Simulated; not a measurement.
# Ti2Ag: which structure is lowest, part 3 of 3

Aim: relax 2 candidate structures of Ti2Ag by the same steps and rank them by energy.

DFT PBE, scalar-relativistic, plane waves, PAW. Earlier steps stand in the parts before.

## 8. Relaxing cell and atoms (candidate B)

input.yaml reads:

```yaml
crystal:
  lattice:
    - [0.0, 3.1252622257, 3.1252622257]
    - [3.1252622257, 0.0, 3.1252622257]
    - [3.1252622257, 3.1252622257, 0.0]
  atoms:
    - { symbol: Ti, position: [0.25, 0.25, 0.25] }
    - { symbol: Ti, position: [0.75, 0.75, 0.75] }
    - { symbol: Ag, position: [0.0, 0.0, 0.0] }
basis:
  ecutwfc: 420
kpoints:
  mp_grid: { grid: [14, 14, 14] }
hamiltonian:
  xc: pbe
scf:
  occupations: { method: gaussian, width: 0.1 }
output:
  forces: true
  stress: true
  eigenvalues: true
relax:
  adjacent_minimum: "off"
  f_tol: 0.01
  max_steps: 80
  cell: { stress_tol: 0.05 }
```

The run is started by

```
$ dft run input.yaml --threads 1 --pin off --max-ram 2560MiB --backend cpu --events-out ev --progress --plain --runs-dir out
```

The program printed:

```text
Warning: RAYON_NUM_THREADS=1 ignored (pool sized by the plan → 1); use --threads N
Engine: dft, x86_64-unknown-linux-gnu
Pseudopotentials: kind: paw
Pseudopotential: Ti, paw, valence charge 12, recommended cutoff 420 eV (normal), Ti.paw
Pseudopotential: Ag, paw, valence charge 19, recommended cutoff 420 eV (normal), Ag.paw
Functional definition: PBE
  parameter kappa = 0.804
  parameter beta = 0.06672455060314922
  exchange = pbe_x(kappa = kappa, mu = beta*pi^2/3)
  correlation = pbe_c(beta = beta)
Crystal: 3 atoms, lattice volume = 61.051 Å³
Basis set: ecut = 420 eV, 1243 PW (Γ), exchange–correlation on 60×60×60 points (8 copies of the dense FFT grid, shifted against one another)
Bands: 26, of which v1, the nominal top of the filled ones, is band 22 counted from 1 (21 counted from 0)
Symmetry: 48 space group operations
Space group: Fm-3m (ITA 225), of the structure as read, at distance tolerance 3.9e-5 Å
k-points: 104 of 2744
Non-local potential: Ti, projectors of the file, l = 0: 3, l = 1: 2, l = 2: 3, l = 3: 1
Non-local potential: Ag, projectors of the file, l = 0: 3, l = 1: 2, l = 2: 2, l = 3: 1
PAW form: soft (Blöchl's): semilocal exchange-correlation on the pseudo side does not see the compensation charge
PAW one-centre angular grid: Ti, 590 points (default); XC on 64 Gauss nodes
PAW one-centre angular grid: Ag, 590 points (default); XC on 64 Gauss nodes
Initial density: superposition of atomic densities (neutral atoms: chi_scale 0, normalization atom), corrected by the library's trained network
Initial wavefunctions: pseudopotential atomic-orbital guess
Functional: x = pbe(κ = 0.804, μ = 0.2195149727645171), c = pbe(β = 0.06672455060314922)
SCF iter   1: F=—  HF=-12588.027819 eV  |F-HF|=—  |Δ(HF+E_count)|=         —  Δρ=3.53e-3  dr2=1.42e-2  ethr=1.77e-3  ⟨swp⟩=3.3  Hψ=8818  notcnv=0
preconditioner: auto → Kerker (q_TF=auto, 2.573 Å⁻¹)  [metal: Δε(μ)=0.009 eV  Ē_g=4.529 eV  σ=0.100 eV  W_gap=0.05  n_scr=14 (ndim 8)  ℏωp=20.7 eV  f_vac=0.000  D(μ)=6.92/eV (n_scr^D=112)]
SCF iter   2: F=—  HF=-12588.027393 eV  |F-HF|=—  |Δ(HF+E_count)|=   4.26e-4  Δρ=2.01e-3  dr2=5.02e-3  ethr=3.29e-5  ⟨swp⟩=2.0  Hψ=3873  notcnv=0
SCF iter   3: F=—  HF=-12588.026639 eV  |F-HF|=—  |Δ(HF+E_count)|=   7.54e-4  Δρ=7.25e-4  dr2=8.33e-4  ethr=1.17e-5  ⟨swp⟩=2.0  Hψ=3064  notcnv=0
SCF iter   4: F=—  HF=-12588.026436 eV  |F-HF|=—  |Δ(HF+E_count)|=   2.02e-4  Δρ=2.50e-4  dr2=5.77e-5  ethr=1.94e-6  ⟨swp⟩=2.0  Hψ=3633  notcnv=0  defer=1
SCF iter   5: F=—  HF=-12588.026430 eV  |F-HF|=—  |Δ(HF+E_count)|=   6.65e-6  Δρ=7.86e-5  dr2=3.36e-6  ethr=1.34e-7  ⟨swp⟩=2.0  Hψ=3443  notcnv=0  defer=1
SCF iter   6: F=—  HF=-12588.026431 eV  |F-HF|=—  |Δ(HF+E_count)|=   1.22e-6  Δρ=1.88e-5  dr2=3.31e-7  ethr=7.82e-9  ⟨swp⟩=2.5  Hψ=4095  notcnv=0  defer=1
SCF iter   7: F=-12588.026431 eV  HF=-12588.026431 eV  |F-HF|=1.13e-9  |Δ(HF+E_count)|=   9.35e-8  Δρ=4.42e-6  dr2=9.48e-9  ethr=2.33e-10  ⟨swp⟩=4.1  Hψ=8508  notcnv=0
SCF 1 converged in 7 iterations: F = -12588.026431 eV  dr2 = 9.48e-9
relax step   1: F+E_penalty+E_count = -12588.02643091 eV  Δ(F+E_penalty+E_count) = +0.000e0 eV  max|allowed force component| = 9.252e-18 eV/Å  Δτ_max = 0.0000 Å  P = +0.129 GPa  Ω = 61.051 Å³  (7 SCF iters, dr2 threshold 1.00e-7 eV, accepted)
Crystal: 3 atoms, lattice volume = 61.201 Å³
Initial density: handed on by an earlier stage of this run
Initial wavefunctions: those handed on with the density
iter 1 solved again at ethr=4.17e-7 eV; its pass at ethr=3.10e-3 eV (dr2=1.79e-4 eV) is discarded
SCF iter   1: F=—  HF=-12588.026460 eV  |F-HF|=—  |Δ(HF+E_count)|=         —  Δρ=4.43e-4  dr2=1.98e-4  ethr=4.17e-7  ⟨swp⟩=2.7  Hψ=13798  notcnv=0
preconditioner: auto → Kerker (q_TF=auto, 2.572 Å⁻¹)  [metal: Δε(μ)=0.005 eV  Ē_g=4.576 eV  σ=0.100 eV  W_gap=0.03  n_scr=14 (ndim 8)  ℏωp=20.7 eV  f_vac=0.000  D(μ)=6.97/eV (n_scr^D=112)]
SCF iter   2: F=—  HF=-12588.026434 eV  |F-HF|=—  |Δ(HF+E_count)|=   2.60e-5  Δρ=1.45e-4  dr2=2.37e-5  ethr=4.17e-7  ⟨swp⟩=2.0  Hψ=3231  notcnv=0
SCF iter   3: F=—  HF=-12588.026419 eV  |F-HF|=—  |Δ(HF+E_count)|=   1.50e-5  Δρ=5.93e-5  dr2=3.01e-6  ethr=5.51e-8  ⟨swp⟩=2.0  Hψ=3161  notcnv=0
SCF iter   4: F=—  HF=-12588.026418 eV  |F-HF|=—  |Δ(HF+E_count)|=   7.64e-7  Δρ=1.11e-5  dr2=5.72e-8  ethr=6.99e-9  ⟨swp⟩=2.0  Hψ=3642  notcnv=0
iter 5 did not close the SCF: its close was put off for the readings that it lacked (scf_convergence_deferred on its scf_iter line)
SCF iter   5: F=-12588.026418 eV  HF=-12588.026418 eV  |F-HF|=3.96e-9  |Δ(HF+E_count)|=   7.26e-9  Δρ=2.56e-6  dr2=5.71e-9  ethr=1.33e-10  ⟨swp⟩=2.0  Hψ=4945  notcnv=0
SCF iter   6: F=-12588.026418 eV  HF=-12588.026418 eV  |F-HF|=1.20e-10  |Δ(HF+E_count)|=  5.97e-10  Δρ=5.45e-7  dr2=2.70e-10  ethr=1.33e-11  ⟨swp⟩=1.5  Hψ=6969  notcnv=0
SCF 2 converged in 6 iterations: F = -12588.026418 eV  dr2 = 2.70e-10
relax step   2: F+E_penalty+E_count = -12588.02641816 eV  Δ(F+E_penalty+E_count) = +1.275e-5 eV  max|allowed force component| = 3.045e-17 eV/Å  Δτ_max = 0.0000 Å  P = -0.098 GPa  Ω = 61.201 Å³  energy of the carried Pulay correction = -2.716e-5 eV  (6 SCF iters, dr2 threshold 4.17e-8 eV, accepted)
Crystal: 3 atoms, lattice volume = 61.136 Å³
iter 1 solved again at ethr=7.69e-8 eV; its pass at ethr=3.10e-3 eV (dr2=3.31e-5 eV) is discarded
SCF iter   1: F=—  HF=-12588.026461 eV  |F-HF|=—  |Δ(HF+E_count)|=         —  Δρ=1.90e-4  dr2=3.65e-5  ethr=7.69e-8  ⟨swp⟩=2.7  Hψ=13770  notcnv=0
preconditioner: auto → Kerker (q_TF=auto, 2.573 Å⁻¹)  [metal: Δε(μ)=0.003 eV  Ē_g=4.573 eV  σ=0.100 eV  W_gap=0.02  n_scr=14 (ndim 8)  ℏωp=20.7 eV  f_vac=0.000  D(μ)=6.96/eV (n_scr^D=112)]
SCF iter   2: F=—  HF=-12588.026468 eV  |F-HF|=—  |Δ(HF+E_count)|=   7.37e-6  Δρ=6.29e-5  dr2=4.37e-6  ethr=7.69e-8  ⟨swp⟩=2.0  Hψ=3231  notcnv=0
SCF iter   3: F=—  HF=-12588.026450 eV  |F-HF|=—  |Δ(HF+E_count)|=   1.84e-5  Δρ=2.54e-5  dr2=5.45e-7  ethr=1.02e-8  ⟨swp⟩=2.0  Hψ=3171  notcnv=0
iter 4 did not close the SCF: its close was put off for the readings that it lacked (scf_convergence_deferred on its scf_iter line)
SCF iter   4: F=-12588.026450 eV  HF=-12588.026450 eV  |F-HF|=3.41e-9  |Δ(HF+E_count)|=   1.36e-7  Δρ=4.70e-6  dr2=9.91e-9  ethr=1.27e-9  ⟨swp⟩=2.0  Hψ=3641  notcnv=0
iter 5 did not close the SCF: its close was put off for the readings that it lacked (scf_convergence_deferred on its scf_iter line)
SCF iter   5: F=-12588.026450 eV  HF=-12588.026450 eV  |F-HF|=6.44e-10  |Δ(HF+E_count)|=   1.16e-9  Δρ=1.06e-6  dr2=9.39e-10  ethr=2.30e-11  ⟨swp⟩=2.0  Hψ=4944  notcnv=0
SCF iter   6: F=-12588.026450 eV  HF=-12588.026450 eV  |F-HF|=1.09e-11  |Δ(HF+E_count)|=  8.73e-11  Δρ=2.04e-7  dr2=3.56e-11  ethr=2.18e-12  ⟨swp⟩=1.1  Hψ=6824  notcnv=0
SCF 3 converged in 6 iterations: F = -12588.026450 eV  dr2 = 3.56e-11
relax step   3: F+E_penalty+E_count = -12588.02644976 eV  Δ(F+E_penalty+E_count) = -3.160e-5 eV  max|allowed force component| = 3.392e-17 eV/Å  Δτ_max = 0.0000 Å  P = -0.000 GPa  Ω = 61.136 Å³  energy of the carried Pulay correction = -1.545e-5 eV  (6 SCF iters, dr2 threshold 2.39e-8 eV, accepted)
Initial wavefunctions: pseudopotential atomic-orbital guess (no wavefunctions were taken with the density)
iter 1 solved again at ethr=4.58e-8 eV; its pass at ethr=3.10e-3 eV (dr2=1.97e-5 eV) is discarded
SCF iter   1: F=—  HF=-12588.026469 eV  |F-HF|=—  |Δ(HF+E_count)|=         —  Δρ=2.63e-6  dr2=8.70e-10  ethr=4.58e-8  ⟨swp⟩=3.0  Hψ=16387  notcnv=0
eigensolver tolerance schedule: the retry pair's looser diagonalisation over-reported the residual by 22617.38 of it (diagonalisation noise at 0.50 of the residual, at the tolerance the schedule requests for it); recorded, not acted on — ethr = c·dr2/N_el stays at c = 1.0e-1
preconditioner: auto → Kerker (q_TF=auto, 2.573 Å⁻¹)  [metal: Δε(μ)=0.003 eV  Ē_g=4.576 eV  σ=0.100 eV  W_gap=0.02  n_scr=14 (ndim 8)  ℏωp=20.7 eV  f_vac=0.000  D(μ)=6.96/eV (n_scr^D=112)]
SCF iter   2: F=—  HF=-12588.026466 eV  |F-HF|=—  |Δ(HF+E_count)|=   3.34e-6  Δρ=1.39e-6  dr2=1.99e-10  ethr=2.02e-12  ⟨swp⟩=3.0  Hψ=6492  notcnv=0
iter 3 did not close the SCF: its close was put off for the readings that it lacked (scf_convergence_deferred on its scf_iter line)
SCF iter   3: F=-12588.026466 eV  HF=-12588.026466 eV  |F-HF|=3.64e-12  |Δ(HF+E_count)|=  1.09e-10  Δρ=2.21e-7  dr2=1.23e-11  ethr=1.00e-12  ⟨swp⟩=2.0  Hψ=4830  notcnv=0
iter 4 did not close the SCF: its close was put off for the readings that it lacked (scf_convergence_deferred on its scf_iter line)
SCF iter   4: F=-12588.026466 eV  HF=-12588.026466 eV  |F-HF|=1.82e-12  |Δ(HF+E_count)|=  3.64e-12  Δρ=5.46e-8  dr2=1.45e-12  ethr=1.00e-12  ⟨swp⟩=1.0  Hψ=2704  notcnv=0
iter 5 did not close the SCF: its close was put off for the readings that it lacked (scf_convergence_deferred on its scf_iter line)
SCF iter   5: F=-12588.026466 eV  HF=-12588.026466 eV  |F-HF|=3.64e-12  |Δ(HF+E_count)|=    0.00e0  Δρ=2.42e-8  dr2=5.94e-13  ethr=1.00e-12  ⟨swp⟩=1.0  Hψ=2704  notcnv=0
iter 6 did not close the SCF: its close was put off for the readings that it lacked (scf_convergence_deferred on its scf_iter line)
SCF iter   6: F=-12588.026466 eV  HF=-12588.026466 eV  |F-HF|=1.82e-12  |Δ(HF+E_count)|=  3.64e-12  Δρ=7.02e-9  dr2=5.58e-14  ethr=1.00e-12  ⟨swp⟩=1.0  Hψ=2704  notcnv=0
SCF iter   7: F=-12588.026466 eV  HF=-12588.026466 eV  |F-HF|=3.64e-12  |Δ(HF+E_count)|=    0.00e0  Δρ=2.03e-9  dr2=1.33e-15  ethr=1.00e-12  ⟨swp⟩=2.4  Hψ=8137  notcnv=0
SCF 4 converged in 7 iterations: F = -12588.026466 eV  dr2 = 1.33e-15
relax step   4: F+E_penalty+E_count = -12588.02646565 eV  Δ(F+E_penalty+E_count) = -1.590e-5 eV  max|allowed force component| = 6.322e-17 eV/Å  Δτ_max = 0.0000 Å  P = -0.001 GPa  Ω = 61.136 Å³  stress off target by 6.00e-4 GPa  SCF on the basis re-selected at this cell (its energy is not comparable with the rows above)  (7 SCF iters)
basis re-selected at this cell: Δ(F+E_penalty+E_count) = -1.590e-5 eV, ΔP = -0.000 GPa vs the last step (what re-selecting the basis moved, of the pressure what is left beyond the Pulay correction that the steps carried, after the strain that the cell walked since its last selection, with what the two solves' SCF thresholds leave and, on support functions, any second-order correction that the steps lacked; it is no measure of the basis error at this ecutwfc). This SCF's stress stands 6.00e-4 GPa from its target on what of the cell is left free (relax.cell.stress_tol is 5.00e-2 GPa) and its largest allowed force component is 6.32e-17 eV/Å (relax.f_tol is 1.00e-2 eV/Å): within both
SCF converged after 7 iterations
Free energy (F): -12588.026466 eV
Harris-Foulkes:  -12588.026466 eV  (|F-HF|=3.64e-12)
Internal energy: -12587.991671 eV  (E = F + TS)
E sigma→0 (E₀):  -12588.009068 eV
Entropy (-TS):   -0.034795 eV (-11.598 meV/atom)
Fermi energy:    12.112116 eV
--- Per-component energies (eV) ---
  E_band       = -704.168255
  E_kinetic    = 1067.314706
  E_local      = -4854.033174  (includes V_loc(G=0)·N_el)
  E_nonlocal   = 93.131329
  E_hartree    = 2107.165947
  E_xc         = -379.000250
  E_vxc        = -477.743355  (∫ρ·V_xc dr)
  E_paw        = -5993.288245  (= ΣΔE_a)
  E_vpaw       = -747.170171  (= ΣTr[D̂ρ^β])
  E_aug_tail   = 0.000516  (compensation charges beyond the density's cutoff)
  E_ewald      = -4629.282500
  E_smearing   = -0.034795  (= −TS)
  E_closure    = -0.000000  (closes the sum)
  Σ components = -12588.026466   (vs F -12588.026466, Δ=0.00e0)
--- Forces (eV/Å), atoms counted from 1 ---
  atom   1  Ti    -0.00000000    -0.00000000    -0.00000000
  atom   2  Ti     0.00000000    -0.00000000    -0.00000000
  atom   3  Ag    -0.00000000     0.00000000     0.00000000
  max |Σ_I F_I| component: 3.24e-17 eV/Å
--- Stress (GPa, compression-positive) ---
       -0.000600      -0.000000      -0.000000
       -0.000000      -0.000600      -0.000000
       -0.000000      -0.000000      -0.000600
  P = ⅓ Tr σ = -0.0006 GPa (-0.006 kbar)
--- Band table (eV; the first three rows and the last of 104) ---
  k-point 0: bands = ["-80.9990", "-45.0609", "-45.0112", "-44.4296", "-44.4296", "-44.4296", "-21.3604", "-21.3604", "-21.3604", "-21.2180", "-21.2180", "-21.2180", "5.7716", "6.5188", "6.5188", "6.5188", "6.5594", "6.5594", "10.9964", "10.9964", "10.9964", "11.9990", "11.9990", "14.2914", "14.2914", "14.2914"]
  k-point 1: bands = ["-80.9990", "-45.0609", "-45.0119", "-44.4296", "-44.4296", "-44.4290", "-21.3586", "-21.3586", "-21.3586", "-21.2204", "-21.2198", "-21.2198", "5.8372", "6.5138", "6.5184", "6.5184", "6.5655", "6.5655", "10.9659", "11.0274", "11.0274", "12.0122", "12.0122", "14.2258", "14.2600", "14.2600"]
  k-point 2: bands = ["-80.9990", "-45.0605", "-45.0138", "-44.4296", "-44.4296", "-44.4273", "-21.3535", "-21.3535", "-21.3534", "-21.2272", "-21.2252", "-21.2252", "6.0243", "6.5085", "6.5159", "6.5159", "6.5838", "6.5838", "10.8717", "11.1166", "11.1166", "12.0548", "12.0548", "14.0469", "14.1645", "14.1645"]
  k-point 103: bands = ["-80.9990", "-45.0475", "-45.0404", "-44.4299", "-44.4232", "-44.4194", "-21.3918", "-21.3837", "-21.3094", "-21.2718", "-21.1998", "-21.1952", "6.3197", "6.3952", "6.5397", "6.5740", "6.8294", "8.9460", "10.3633", "11.0032", "11.7570", "12.1252", "12.4573", "12.8669", "13.4267", "13.5850"]
--- Relaxed structure (3 steps of the walk, 3 accepted, 1 SCFs on fresh bases) ---
  F+E_penalty+E_count = -12588.02646565 eV   max|allowed force component| = 6.322e-17 eV/Å   (the final SCF, on the basis selected at the relaxed cell)
  cell:  # Å, volume = 61.1359 Å³
    - [-3.5826834606297115e-34, 3.126719231161902, 3.126719231161902]
    - [3.126719231161902, -1.703765023499463e-34, 3.126719231161902]
    - [3.126719231161902, 3.126719231161902, -1.3693812338406897e-34]
  atoms:
    - { symbol: Ti, position: [0.25, 0.25, 0.25] }
    - { symbol: Ti, position: [0.7499999999999999, 0.7499999999999999, 0.7499999999999999] }
    - { symbol: Ag, position: [-1.5559940791141722e-35, -3.26979417570619e-36, 6.506154873133174e-36] }
```

Wall time 27 s (1 thread of Intel Xeon Platinum 8488C (Sapphire Rapids), shared host); peak memory 0.48 GiB.

Relaxation path:

```csv
step,E - E(step 1) (eV/cell),largest force component (eV/Å),pressure (GPa),volume (Å³)
1,0.0000,0.0000,0.13,61.05
2,0.0000,0.0000,-0.10,61.20
3,0.0000,0.0000,0.00,61.14
4,0.0000,0.0000,0.00,61.14
```

Step 1 is the start. Step 4 repeats the geometry before it on a plane-wave basis chosen anew for that cell, so its energy need not be comparable with the rows above.

Lengths and angles in the start's conventional setting:

|  | before | after | change |
| --- | --- | --- | --- |
| a (Å) | 6.251 | 6.253 | 0.0 % |
| b (Å) | 6.251 | 6.253 | 0.0 % |
| c (Å) | 6.251 | 6.253 | 0.0 % |
| volume (Å³/atom) | 20.35 | 20.38 | +0.1 % |
| shortest distance (Å) | 2.707 | 2.708 | 0.0 % |
| space group (0.01 Å) | Fm-3m | Fm-3m | same |

The run keeps the 48 symmetry operations of the start, so it could not have lowered the symmetry.

## 9. Ranking

The summary covers parts 1 to 3.

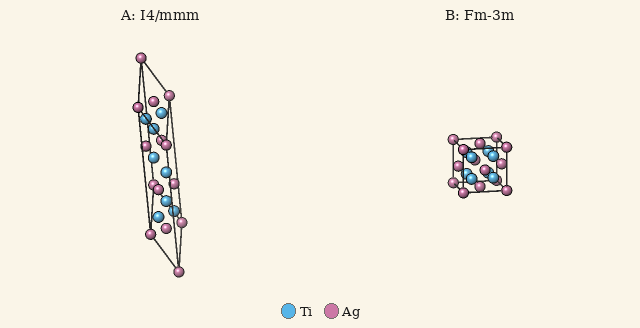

The relaxed structures, one cell each, at one scale.

Formation energies count from the elements, computed with the same settings in runs not shown here.

```
candidate                                                              start  space group at the end  atoms  volume (Å³/atom)  energy above the lowest (meV/atom)  gap on the mesh (eV)  formation energy (eV/atom)
        A  structure listed in a database for this formula (I4/mmm, No. 139)                  I4/mmm      3             17.37                                 0.0                  0.00                      -0.069
        B                                     fluorite type (Fm-3m, No. 225)                   Fm-3m      3             20.38                               694.1                  0.00                      +0.625
```

In words: A (I4/mmm) is lowest, 694 meV/atom under B. The ranking holds among these candidates alone. With -0.07 eV/atom the lowest lies under the elements, which doesn't yet make it stable against other compounds of them.
